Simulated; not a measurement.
# How the atoms of BaZrO₃ vibrate

BaZrO₃, cubic, space group Pm3̄m (No. 221), a = 4.150 Å. Drawn are three of the zone-centre modes. The arrows give direction and relative size of each atom's displacement. Modes computed with LDA by linear response (a plane-wave cutoff of 1143 eV and 8 × 8 × 8 k-points).

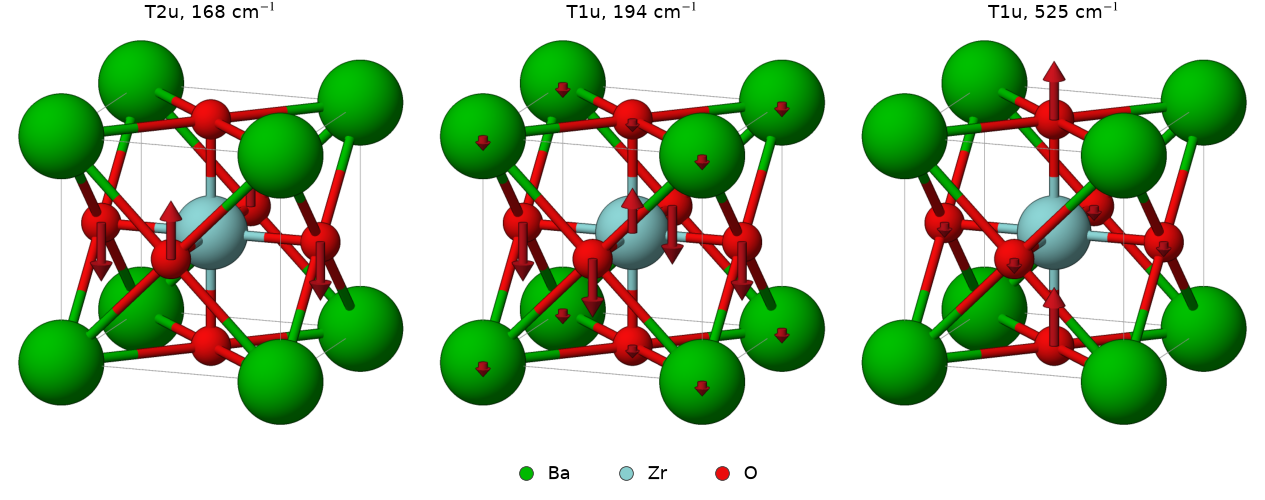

- The T2u mode at 168 cm⁻¹ is threefold, so the motion can also point elsewhere; in it the Ba atom and the Zr atom stay at rest and the O atoms move.
- The T1u mode at 194 cm⁻¹ is threefold, so the motion can also point elsewhere; in it Zr has 56 % of the kinetic energy. It absorbs infrared light.
- The T1u mode at 525 cm⁻¹ is threefold, so the motion can also point elsewhere; in it O has 97 % of the kinetic energy. It absorbs infrared light.
- For polar vibrations these are the transverse frequencies; the longitudinal partner, which the crystal's own electric field lifts, lies higher.

The run (DFPT phonons and Raman tensors, LDA, BaZrO3, 5 atoms, k-mesh 8×8×8, cutoff 1142.9 eV) took 3.9 min on 8 threads of Intel Xeon at 2.70GHz, shared host.
